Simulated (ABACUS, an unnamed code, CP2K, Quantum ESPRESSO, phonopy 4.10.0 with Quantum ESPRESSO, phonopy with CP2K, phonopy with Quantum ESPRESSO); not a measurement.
**CdS (Hawleyite): modes at Γ in several programs**

Is this structure of CdS (Hawleyite) stable at the zone centre, and do the programs agree?

Program: Quantum ESPRESSO 7.5. Level of theory: DFT PBE, scalar-relativistic, plane waves, JTH PAW pseudopotentials (first level). Results are calculated unless marked as measured.

### Step 1. The structure

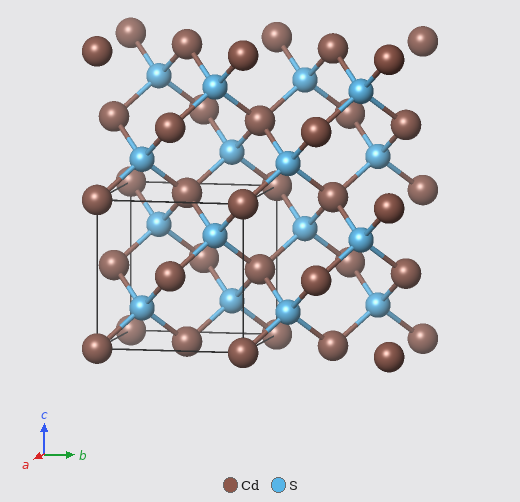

The starting structure, seen slightly off an axis (cadmium brown, sulfur blue). 1×2×2 cells are drawn. This picture shows the conventional cell, with its axes. Bonds to atoms that aren't drawn are left out. Some periodic images of atoms are drawn too.

Coordinates:

```cif
data_structure
_symmetry_space_group_name_H-M 'P 1'
_symmetry_Int_Tables_number 1
_cell_length_a 4.1246
_cell_length_b 4.1246
_cell_length_c 4.1246
_cell_angle_alpha 60.000
_cell_angle_beta 60.000
_cell_angle_gamma 60.000
_cell_volume 49.62
loop_
_atom_site_label
_atom_site_type_symbol
_atom_site_fract_x
_atom_site_fract_y
_atom_site_fract_z
_atom_site_occupancy
Cd1 Cd 0.00000 0.00000 0.00000 1
S2 S 0.25000 0.25000 0.25000 1
```

### Step 2. A probe with smearing

A cheap run with smearing and empty bands tells whether the crystal has a gap, which sets the smearing width and the k meshes later on.

This step: DFT PBE, scalar-relativistic, plane waves, PAW; PAW set soft_1 (unnamed code).

Contents of input.yaml:

```yaml
crystal:
  lattice:
    - [-2.9165, 0.0, 2.9165]
    - [0.0, 2.9165, 2.9165]
    - [-2.9165, 2.9165, 0.0]
  atoms:
    - { symbol: Cd, position: [0.0, 0.0, 0.0] }
    - { symbol: S, position: [0.25, 0.25, 0.25] }
kpoints:
  mp_grid: { grid: [6, 6, 6] }
hamiltonian:
  xc: pbe
  pseudopotentials: { kind: paw, paw: { folder: soft_1 } }
scf:
  occupations: { method: gaussian, width: 0.1 }
output:
  forces: true
  stress: true
  eigenvalues: true
```

Started as:

```
$ dft run input.yaml --threads 2 --pin off --max-ram 5120MiB --backend cpu --events-out ev --progress --plain --runs-dir out
```

Numbers of over 12 decimals in the logs are rounded to 6 here.

The log of the run:

```text
Engine: dft, x86_64-unknown-linux-gnu
Pseudopotentials: kind: paw
Pseudopotential: Cd, paw, valence charge 20, recommended cutoff 420 eV (normal), soft_1/Cd.paw
Pseudopotential: S, paw, valence charge 6, recommended cutoff 420 eV (normal), soft_1/S.paw
Functional definition: PBE
  parameter kappa = 0.804
  parameter beta = 0.066725
  exchange = pbe_x(kappa = kappa, mu = beta*pi^2/3)
  correlation = pbe_c(beta = beta)
Crystal: 2 atoms, lattice volume = 49.615 Å³
Basis set: ecut = 420 eV, 941 PW (Γ), exchange–correlation on 60×60×60 points (8 copies of the dense FFT grid, shifted against one another)
Bands: 17, of which v1, the nominal top of the filled ones, is band 13 counted from 1 (12 counted from 0)
Symmetry: 24 space group operations
Space group: F-43m (ITA 216), of the structure as read, at distance tolerance 3.7e-5 Å
k-points: 16 of 216 (time reversal used)
[...]
E_aug_tail   = 0.000342  (compensation charges beyond the density's cutoff)
  E_ewald      = -2704.981299
  E_smearing   = -0.000000  (= −TS)
  E_closure    = 0.000000  (closes the sum)
  Σ components = -9157.876940   (vs F -9157.876940, Δ=0.00e0)
--- Forces (eV/Å), atoms counted from 1 ---
  atom   1  Cd    -0.00000000    -0.00000000    -0.00000000
  atom   2  S      0.00000000     0.00000000     0.00000000
  max |Σ_I F_I| component: 5.67e-17 eV/Å
--- Stress (GPa, compression-positive) ---
        2.874116      -0.000000       0.000000
       -0.000000       2.874116       0.000000
        0.000000       0.000000       2.874116
  P = ⅓ Tr σ = 2.8741 GPa (28.741 kbar)
--- Band table (eV; the first three rows and the last of 16) ---
  k-point 0: bands = [... 9 lower, -0.3313, 6.9120, 6.9120, 6.9120, 8.0554, 13.4384, 13.4384, 13.4384]
  k-point 1: bands = [... 9 lower, -0.3320, 5.4051, 6.7073, 6.7073, 9.2175, 13.0980, 13.7536, 13.7536]
  k-point 2: bands = [... 9 lower, -0.3146, 3.5109, 6.3344, 6.3344, 9.8872, 13.6225, 13.9811, 13.9811]
  k-point 15: bands = [... 9 lower, 0.2557, 3.0007, 4.7399, 4.8024, 11.6359, 12.0120, 15.0831, 15.2799]
[key lines of the parts left out:]
SCF converged after 7 iterations
Free energy (F): -9157.876940 eV
Fermi energy:    7.488432 eV
```

The job ended after 0.78 s (2 threads of Intel Xeon Platinum 8259CL at 2.50GHz (Skylake/Cascade Lake), shared host; peak memory 0.35 GiB).

Numbers from this step:

```
pressure          : 2.874 GPa
gap on the k-mesh : 1.143 eV
volume per atom   : 24.81 Å³
```

A gap of 1.1 eV opens on this mesh, so the crystal is taken as an insulator; the start stands at 2.9 GPa.

### Step 3. Relaxing the cell, Quantum ESPRESSO PBE

A level has its own equilibrium cell, which is sought here; levels that aren't relaxed below take the first one's cell. Plane waves with JTH PAW potentials: the basis doesn't move with the atoms and converges with the cutoff.

This step: DFT PBE, scalar-relativistic, plane waves, JTH PAW pseudopotentials (Quantum ESPRESSO 7.5).

Contents of relax.py:

```python
import os
import numpy as np
from ase.io import read, write
from ase.calculators.espresso import Espresso, EspressoProfile
from ase.constraints import FixSymmetry
from ase.optimize import BFGS
from ase.filters import FrechetCellFilter

def calculator(label):
    return Espresso(profile=EspressoProfile(command='mpirun -n 2 pw.x -nk 2', pseudo_dir=os.path.abspath('pseudo')), directory=label,
                    pseudopotentials={'Cd': 'Cd.upf', 'S': 'S.upf'}, kpts=(8, 8, 8),
                    input_data=dict(ecutwfc=54.0, ecutrho=270.0, occupations='smearing', smearing='gaussian', degauss=0.002, conv_thr=1e-10,
                                    mixing_beta=0.7, electron_maxstep=200, tprnfor=True, tstress=True))

atoms = read('POSCAR')
atoms.set_constraint(FixSymmetry(atoms, symprec=1e-3))
atoms.calc = calculator('relax')
opt = BFGS(FrechetCellFilter(atoms), trajectory='relax.traj')
if not opt.run(fmax=0.002, steps=80):
    raise RuntimeError('relaxation not converged')
print('cell', atoms.cell.cellpar().round(4), 'volume per atom', round(atoms.get_volume() / len(atoms), 4))
```

Contents of POSCAR:

```
Cd S 
 1.0000000000000000
    -2.9165000000000001    0.0000000000000000    2.9165000000000001
     0.0000000000000000    2.9165000000000001    2.9165000000000001
    -2.9165000000000001    2.9165000000000001    0.0000000000000000
 Cd  S  
   1   1
Direct
 -0.0000000000000000  0.0000000000000000 -0.0000000000000000
  0.2500000000000000  0.2500000000000000  0.2500000000000000
```

Started as:

```
$ python relax.py
```

The log of the run:

```text
[clock times left out]
Step          Energy          fmax
BFGS:    0    -6099.017663        0.426301
BFGS:    1    -6099.025110        0.337601
BFGS:    2    -6099.039177        0.018849
BFGS:    3    -6099.039333        0.001121
cell [ 4.1882  4.1882  4.1882 60.     60.     60.    ] volume per atom 25.9744
```

Step by step:

```tsv
step	energy less that of the first step (eV)	volume (Å³)
1	0.0000	49.62
2	-0.0074	50.07
3	-0.0215	51.84
4	-0.0217	51.95
```

```tsv
conventional cell, symmetrised	before	after	change
a (Å)	5.833	5.923	+1.5 %
b (Å)	5.833	5.923	+1.5 %
c (Å)	5.833	5.923	+1.5 %
volume (Å³/atom)	24.81	25.97	+4.7 %
```

Final coordinates:

```xyz
2
Lattice="-2.9615 0.0000 2.9615 0.0000 2.9615 2.9615 -2.9615 2.9615 0.0000" Properties=species:S:1:pos:R:3 pbc="T T T"
Cd    0.0000    0.0000    0.0000
S    -1.4808    1.4808    1.4808
```

Numbers from this step:

```yaml
volume_per_atom: 25.97 Å³
```

The cutoff is raised for this step, since the stress converges more slowly than the forces and a low one would shrink the cell.

### Step 4. Forces on displaced atoms, Quantum ESPRESSO PBE (own cell)

At the zone centre all cells move alike, so single atoms of the unit cell are moved, by 0.03 Å along the few directions that symmetry leaves unlike.

Contents of forces.py:

```python
import os
import numpy as np
from ase.io import read, write
from ase.calculators.espresso import Espresso, EspressoProfile
from glob import glob

def calculator(label):
    return Espresso(profile=EspressoProfile(command='mpirun -n 2 pw.x -nk 2', pseudo_dir=os.path.abspath('pseudo')), directory=label,
                    pseudopotentials={'Cd': 'Cd.upf', 'S': 'S.upf'}, kpts=(8, 8, 8),
                    input_data=dict(ecutwfc=40.0, ecutrho=200.0, occupations='smearing', smearing='gaussian', degauss=0.002, conv_thr=1e-10,
                                    mixing_beta=0.7, electron_maxstep=200, tprnfor=True, tstress=False))

forces = []
for name in sorted(glob('POSCAR-*')):
    atoms = read(name, format='vasp')
    atoms.calc = calculator(name.replace('POSCAR', 'disp'))
    forces.append(atoms.get_forces())
    print(name, 'energy', round(atoms.get_potential_energy(), 6), 'eV  largest force', round(float(abs(forces[-1]).max()), 5), 'eV/A', flush=True)
np.save('forces.npy', np.array(forces))
```

Contents of POSCAR:

```
Cd S 
 1.0000000000000000
    -2.9615245999999997    0.0000000000000000    2.9615245999999997
     0.0000000000000000    2.9615245999999975    2.9615245999999988
    -2.9615245999999997    2.9615245999999984    0.0000000000000000
 Cd  S  
   1   1
Direct
 -0.0000000000000000  0.0000000000000000  0.0000000000000000
  0.2500000000000000  0.2500000000000000  0.2500000000000001
```

Contents of displace.py:

```python
import phonopy
from phonopy.interface.calculator import read_crystal_structure, write_supercells_with_displacements

cell, info = read_crystal_structure('POSCAR', interface_mode='vasp')
ph = phonopy.Phonopy(cell, supercell_matrix=[1, 1, 1], primitive_matrix='P')
ph.generate_displacements(distance=0.03)
write_supercells_with_displacements('vasp', ph.supercell, ph.supercells_with_displacements)
ph.save('phonopy_disp.yaml')
print(len(ph.supercells_with_displacements), 'displaced supercells of', len(ph.supercell), 'atoms')
```

Started as:

```
$ python displace.py
$ python forces.py
```

The log of the run:

```text
POSCAR-001 energy -6099.021984 eV  largest force 0.09119 eV/A
POSCAR-002 energy -6099.021983 eV  largest force 0.09121 eV/A
```

The largest force component is 0.091 eV/Å. The forces are taken at 40 Ry, well under the cutoff of the relaxation, so they carry a larger basis error.

### Step 5. From forces to phonons, Quantum ESPRESSO PBE (own cell)

Forces over shifts give the constants, symmetry fills in the rest, and the drift of the forces is removed so that the acoustic modes vanish at Γ.

Contents of phonons.py:

```python
import numpy as np
import phonopy

ph = phonopy.load('phonopy_disp.yaml', produce_fc=False, is_nac=False)
f = np.load('forces.npy')
ph.forces = f - f.mean(axis=1, keepdims=True)
ph.produce_force_constants()
ph.symmetrize_force_constants()
ph.run_qpoints([[0, 0, 0]])
print('THz', np.round(ph.qpoints.frequencies[0], 3))
ph.set_irreps([0, 0, 0], degeneracy_tolerance=0.05)
ph.show_irreps()
```

Started as:

```
$ python phonons.py
```

The log of the run:

```text
THz [-0.   -0.   -0.    6.49  6.49  6.49]

-------------------------------
  Irreducible representations
-------------------------------
q-point: [0. 0. 0.]
Point group: -43m
Point group at q-point: -43m

Original rotation matrices:

     1         2         3         4         5         6
 --------  --------  --------  --------  --------  --------
  1  0  0  -1 -1 -1   0  1  0   0  0  1   0  0  1   1  0  0
  0  1  0   0  0  1   1  0  0  -1 -1 -1  -1 -1 -1   0  1  0
  0  0  1   1  0  0  -1 -1 -1   0  1  0   1  0  0  -1 -1 -1

     7         8         9        10        11        12
 --------  --------  --------  --------  --------  --------
 -1 -1 -1   0  1  0   0  0  1   1  0  0  -1 -1 -1   0  1  0
  0  0  1   1  0  0   0  1  0   0  0  1   1  0  0  -1 -1 -1
  0  1  0   0  0  1  -1 -1 -1   0  1  0   0  0  1   1  0  0

    13        14        15        16        17        18
 --------  --------  --------  --------  --------  --------
  1  0  0  -1 -1 -1   0  1  0   0  0  1  -1 -1 -1   0  1  0
 -1 -1 -1   0  1  0   0  0  1   1  0  0   0  1  0   0  0  1
  0  1  0   0  0  1   1  0  0  -1 -1 -1   1  0  0  -1 -1 -1

    19        20        21        22        23        24
 --------  --------  --------  --------  --------  --------
  0  0  1   1  0  0   0  1  0   0  0  1   1  0  0  -1 -1 -1
  1  0  0  -1 -1 -1  -1 -1 -1   0  1  0   0  0  1   1  0  0
  0  1  0   0  0  1   0  0  1   1  0  0  -1 -1 -1   0  1  0

Transformation matrix:

-0.500  0.000 -0.500
 0.000  0.500  0.500
 0.500  0.500 -0.000

Rotation matrices after transformation matrix:

     E        S4        C2        S4        C2        sgd
 --------  --------  --------  --------  --------  --------
  1  0  0   0  1  0  -1  0  0   0 -1  0   1  0  0   0  1  0
  0  1  0  -1  0  0   0 -1  0   1  0  0   0 -1  0   1  0  0
  0  0  1   0  0 -1   0  0  1   0  0 -1   0  0 -1   0  0  1

    C2        sgd       C3        sgd       C3        S4
 --------  --------  --------  --------  --------  --------
 -1  0  0   0 -1  0   0  0  1   0  0 -1   0  0  1   0  0 -1
  0  1  0  -1  0  0   1  0  0   0  1  0  -1  0  0   0 -1  0
  0  0 -1   0  0  1   0  1  0  -1  0  0   0 -1  0   1  0  0

    C3        sgd       C3        S4        C3        S4
 --------  --------  --------  --------  --------  --------
  0  0 -1   0  0  1   0  0 -1   0  0  1   0  1  0  -1  0  0
  1  0  0   0  1  0  -1  0  0   0 -1  0   0  0  1   0  0 -1
  0 -1  0   1  0  0   0  1  0  -1  0  0   1  0  0   0  1  0

    C3        sgd       C3        sgd       C3        S4
 --------  --------  --------  --------  --------  --------
  0 -1  0   1  0  0   0 -1  0   1  0  0   0  1  0  -1  0  0
  0  0  1   0  0 -1   0  0 -1   0  0  1   0  0 -1   0  0  1
 -1  0  0   0 -1  0   1  0  0   0  1  0  -1  0  0   0 -1  0

Character table:

  1 (  -0.000): T2
    ( 3,   0.0) ( 1, 180.0) ( 1, 180.0) ( 1, 180.0) ( 1, 180.0) ( 1,   0.0)
    ( 1, 180.0) ( 1,   0.0) ( 0,   0.0) ( 1,   0.0) ( 0,   0.0) ( 1, 180.0)
    ( 0,   0.0) ( 1,   0.0) ( 0,   0.0) ( 1, 180.0) ( 0,   0.0) ( 1, 180.0)
    ( 0,   0.0) ( 1,   0.0) ( 0,   0.0) ( 1,   0.0) ( 0,   0.0) ( 1, 180.0)

  4 (   6.490): T2
    ( 3,   0.0) ( 1, 180.0) ( 1, 180.0) ( 1, 180.0) ( 1, 180.0) ( 1,   0.0)
    ( 1, 180.0) ( 1,   0.0) ( 0,   0.0) ( 1,   0.0) ( 0,   0.0) ( 1, 180.0)
    ( 0,   0.0) ( 1,   0.0) ( 0,   0.0) ( 1, 180.0) ( 0,   0.0) ( 1, 180.0)
    ( 0,   0.0) ( 1,   0.0) ( 0,   0.0) ( 1,   0.0) ( 0,   0.0) ( 1, 180.0)
```

Numbers from this step:

```
highest optical zone-centre mode (no LO-TO term) : 216.5 cm⁻¹
lowest optical zone-centre mode                  : 216.5 cm⁻¹
```

No LO-TO term; unit eigenvectors of the mass-weighted matrix. The modes at Γ (shares of kinetic energy by element, %):

```tsv
mode	frequency (cm⁻¹)	symmetry	Cd %	S %
1	0.0	T2	78	22
2	0.0	T2	78	22
3	0.0	T2	78	22
4	216.5	T2	22	78
5	216.5	T2	22	78
6	216.5	T2	22	78
```

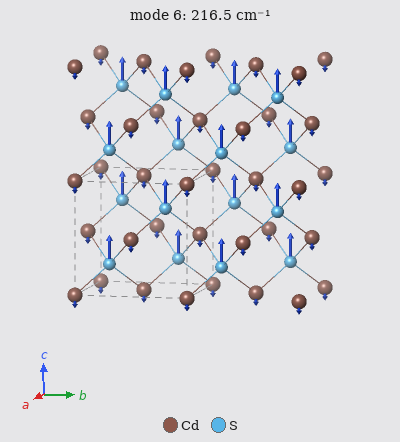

Displacement patterns of mode 6 at Γ; arrows are exaggerated. Bonds to atoms that aren't drawn are left out. 1×2×2 conventional cells are drawn. Some periodic images of atoms are drawn too.

The lowest optical mode at Γ lies at 216 cm⁻¹.

### Step 6. The level's own cell, ABACUS PBE

A level has its own equilibrium cell, which is sought here; levels that aren't relaxed below take the first one's cell. Plane waves with PseudoDojo NC potentials: the basis doesn't move with the atoms and converges with the cutoff.

This step: DFT PBE, scalar-relativistic, plane waves, PseudoDojo norm-conserving pseudopotentials (ABACUS 3.10.1).

Contents of relax.py:

```python
import os
import numpy as np
from ase.io import read, write
import re
import subprocess
from ase.calculators.calculator import Calculator, all_changes
from ase.data import atomic_masses, atomic_numbers
from ase.units import Bohr, GPa
from ase.constraints import FixSymmetry
from ase.optimize import BFGS
from ase.filters import FrechetCellFilter

INPUT = """INPUT_PARAMETERS
calculation scf
basis_type pw
dft_functional pbe
ecutwfc 107.0
pseudo_dir ../pseudo
smearing_method gauss
smearing_sigma 0.002
scf_thr 1e-10
scf_nmax 200
mixing_type broyden
mixing_beta 0.5
symmetry 1
cal_force 1
cal_stress 1
"""
KPT = "K_POINTS\n0\nGamma\n8 8 8 0 0 0\n"


class Abacus(Calculator):
    implemented_properties = ['energy', 'free_energy', 'forces', 'stress']

    def calculate(self, atoms=None, properties=None, system_changes=all_changes):
        super().calculate(atoms, properties, system_changes)
        a, d = self.atoms, self.directory
        elements = list(dict.fromkeys(a.symbols))
        stru = 'ATOMIC_SPECIES\n' + ''.join(f'{e} {atomic_masses[atomic_numbers[e]]:.4f} {e}.upf\n' for e in elements)
        stru += f'\nLATTICE_CONSTANT\n{1 / Bohr:.10f}\n\nLATTICE_VECTORS\n' + ''.join('%.10f %.10f %.10f\n' % tuple(v) for v in a.cell)
        stru += '\nATOMIC_POSITIONS\nDirect\n'
        for e in elements:
            x = a.get_scaled_positions(wrap=False)[a.symbols == e]
            stru += f'\n{e}\n0.0\n{len(x)}\n' + ''.join('%.10f %.10f %.10f 1 1 1\n' % tuple(v) for v in x)
        os.makedirs(d, exist_ok=True)
        for name, text in (('INPUT', INPUT), ('KPT', KPT), ('STRU', stru)):
            open(f'{d}/{name}', 'w').write(text)
        subprocess.run('abacus > abacus.out', shell=True, cwd=d, check=True)
        log = open(f'{d}/OUT.ABACUS/running_scf.log').read()
        if 'convergence has not been achieved' in log:
            raise RuntimeError('SCF not converged')
        rows = lambda head, n, k: np.array([l.split()[-3:] for l in log.split(head)[-1].split('\n') if len(l.split()) == k and re.search(r'\d\.\d', l)][:n], float)
        self.results['energy'] = self.results['free_energy'] = float(re.findall(r'!FINAL_ETOT_IS\s+(\S+)', log)[-1])
        self.results['forces'] = rows('TOTAL-FORCE (eV/Angstrom)', len(a), 4)
        if 'TOTAL-STRESS' in log:
            self.results['stress'] = -rows('TOTAL-STRESS (KBAR)', 3, 3).flat[[0, 4, 8, 5, 2, 1]] * 0.1 * GPa


def calculator(label):
    return Abacus(directory=label)

atoms = read('POSCAR')
atoms.set_constraint(FixSymmetry(atoms, symprec=1e-3))
atoms.calc = calculator('relax')
opt = BFGS(FrechetCellFilter(atoms), trajectory='relax.traj')
if not opt.run(fmax=0.002, steps=80):
    raise RuntimeError('relaxation not converged')
print('cell', atoms.cell.cellpar().round(4), 'volume per atom', round(atoms.get_volume() / len(atoms), 4))
```

POSCAR is that of step 4.

Started as:

```
$ OMP_NUM_THREADS=2 python relax.py
```

The log of the run:

```text
Info: Local MPI proc number: 1,OpenMP thread number: 2,Total thread number: 2,Local thread limit: 96
Info: Local MPI proc number: 1,OpenMP thread number: 2,Total thread number: 2,Local thread limit: 96
```

The run was cut off at its time limit.

The time allotted to this level ran out, so this level gives no phonons.

### Step 7. Displaced cells, CP2K PBE DZVP-MOLOPT-SR-GTH

Gaussian orbitals (DZVP-MOLOPT-SR-GTH) carry the states and a plane-wave grid the density; both limit the forces.

This step: DFT PBE, Gaussian and plane waves, DZVP-MOLOPT-SR-GTH basis, GTH pseudopotentials (CP2K 2026.2).

Contents of forces.py:

```python
import os
import numpy as np
from ase.io import read, write
from ase.units import Rydberg
from ase.calculators.cp2k import CP2K
from glob import glob

INP = '''&FORCE_EVAL
 &DFT
  &XC
   &XC_FUNCTIONAL PBE
   &END
  &END
  &MGRID
   REL_CUTOFF 60
  &END
  &QS
   EPS_DEFAULT 1E-12
  &END
  &KPOINTS
   SCHEME MONKHORST-PACK 8 8 8
   GAMMA_CENTERED T
  &END
  &SCF
   EPS_SCF 2E-8
   SCF_GUESS ATOMIC
   ADDED_MOS 8
   &DIAGONALIZATION
   &END
   &MIXING
    METHOD BROYDEN_MIXING
    ALPHA 0.2
    NBUFFER 10
   &END
   &SMEAR
    METHOD FERMI_DIRAC
    ELECTRONIC_TEMPERATURE 300
   &END
  &END
 &END
&END'''

def calculator(label):
    return CP2K(command='mpirun -n 2 cp2k.psmp -s', label=label, xc=None, basis_set='DZVP-MOLOPT-SR-GTH', basis_set_file='BASIS_MOLOPT',
                potential_file='GTH_POTENTIALS', pseudo_potential='GTH-PBE', cutoff=800 * Rydberg, max_scf=200,
                stress_tensor=False, print_level='MEDIUM', inp=INP)

forces = []
for name in sorted(glob('POSCAR-*')):
    atoms = read(name, format='vasp')
    atoms.calc = calculator(name.replace('POSCAR', 'disp'))
    forces.append(atoms.get_forces())
    print(name, 'energy', round(atoms.get_potential_energy(), 6), 'eV  largest force', round(float(abs(forces[-1]).max()), 5), 'eV/A', flush=True)
    atoms.calc.close()
np.save('forces.npy', np.array(forces))
```

POSCAR is that of step 6.

displace.py is that of step 4.

Started as:

```
$ python displace.py
$ python forces.py
```

The log of the run:

```text
POSCAR-001 energy -1532.664436 eV  largest force 0.09962 eV/A
POSCAR-002 energy -1532.664435 eV  largest force 0.09962 eV/A
```

Numbers from this step:

```yaml
net_force_left_over_by_displaced_cell: 1.00e-5, 0 eV/Å
```

The largest force component is 0.100 eV/Å.

(Part 1 of 2 ends here.)

[Host names and launcher messages were left out of these logs when they were recorded.]

[Logs are printed without paths, hosts, clocks, repeated set-up lines and the standing remarks that a program may print on its own settings, such as how far it seeks lower states.]

[Hosts, paths, dates, database ids (printed as entryN), source tags and the programs' standing remarks are cut or masked in the printed files.]
